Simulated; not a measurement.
# Structure of CuTe

CuTe (space group Pmmn, No. 59), a = 3.260 Å, b = 4.002 Å and c = 7.345 Å. The picture shows the structure after relaxing cell and atoms with r²SCAN.

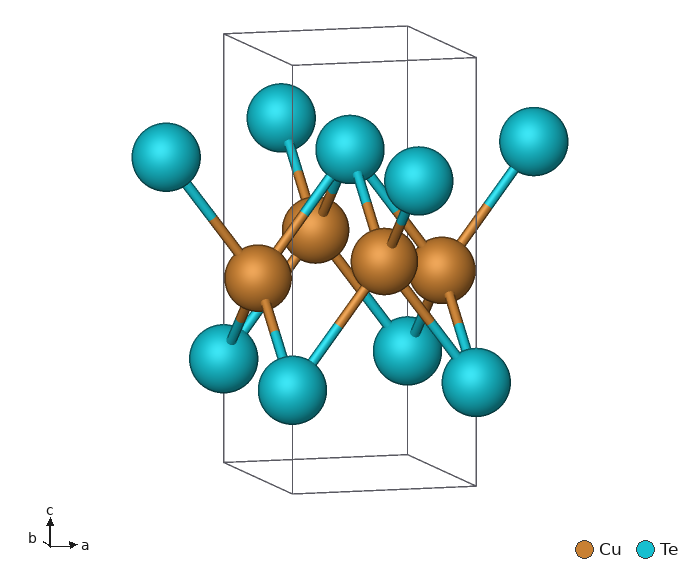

Thin lines mark the conventional cell. Atoms beyond the cell are drawn where they complete the neighbours of those inside.

Each Cu has four Te neighbours, 2.59–2.69 Å away. Each Te is bound to four Cu. The bonds drawn link the atoms into layers; none run from one layer to the next.

The conventional cell holds 2 formula units in 95.8 Å³, which makes a density of 6.62 g/cm³.

Measured cost: 1.9 min on 4 threads of Intel Xeon Platinum 8223CL at 3.00GHz (Skylake/Cascade Lake), shared host (cell relaxation, r2SCAN, CuTe, 4 atoms, k-mesh 12×8×6, cutoff 500 eV).
